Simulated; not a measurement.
# Neighbours in Zn, shell by shell

Zinc (Zn) (space group P6₃/mmc, No. 194), a = 2.641 Å and c = 5.069 Å. The picture shows the structure after relaxing cell and atoms with PBE.

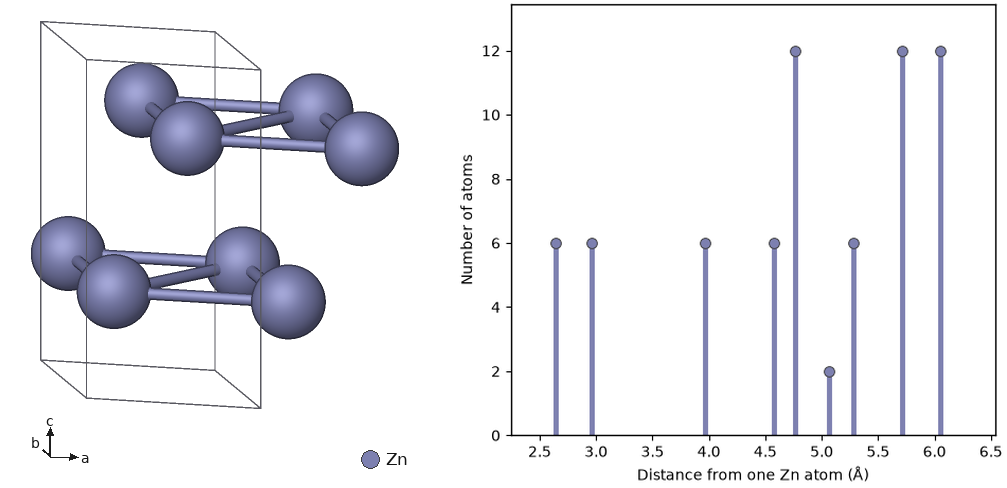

Counting outward from one Zn, the atoms come in shells: 6 Zn at 2.64 Å, 6 Zn at 2.96 Å, 6 Zn at 3.97 Å and 6 Zn at 4.57 Å. A pair distribution function has its peaks at these distances, each broadened by the atoms' motion.

| distance (Å) | element | atoms |
| --- | --- | --- |
| 2.641 | Zn | 6 |
| 2.958 | Zn | 6 |
| 3.965 | Zn | 6 |
| 4.574 | Zn | 6 |
| 4.764 | Zn | 12 |
| 5.069 | Zn | 2 |
| 5.282 | Zn | 6 |
| 5.716 | Zn | 12 |
| 6.054 | Zn | 12 |

Measured cost: 43 s on 4 threads of Intel Xeon at 2.50GHz (Skylake/Cascade Lake), shared host (cell relaxation, PBE, Zn, 2 atoms, k-mesh 24×24×10, cutoff 420 eV).
